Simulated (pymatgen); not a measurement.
# X-ray and neutron powder patterns of SrPb

SrPb (space group Cmcm, No. 63); a = 5.018 Å, b = 12.230 Å and c = 4.648 Å. Both patterns were computed from this one structure by kinematic theory, for Mo Kα radiation (0.7107 Å) and neutrons of 1.622 Å (nuclear scattering alone). The axis d doesn’t depend on the wavelength, so lines of the same planes stand at the same place.

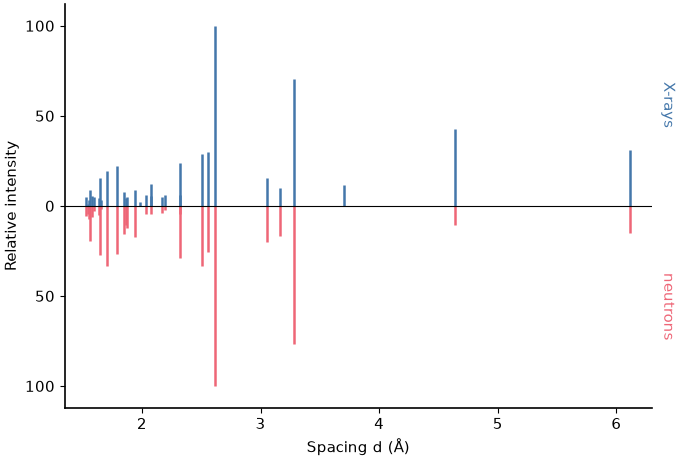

(131), at d = 2.616 Å, is the strongest line with both in the range shown. (110) goes from 43 % with X-rays to 10 % with neutrons. X-rays scatter from electrons, so Pb with 82 of them outweighs Sr with 38, and the atoms' scattering falls off towards small d. Neutrons scatter from nuclei, without such a fall-off, and with scattering lengths that have nothing to do with the number of electrons: 9.4 fm for Pb and 7.0 fm for Sr. The X-ray pattern was computed with B factors of 0.6 to 0.7 Å², the neutron pattern with the atoms at rest. Both patterns are scaled to their strongest line in the range shown; lines under about 1 % are missing.

What the underlying runs cost (pymatgen, SrPb), all on 1 thread of Arm Neoverse V2, shared host:

| run | wall time |
| --- | --- |
| X-ray powder pattern | 1.3 s |
| neutron powder pattern | 1.3 s |
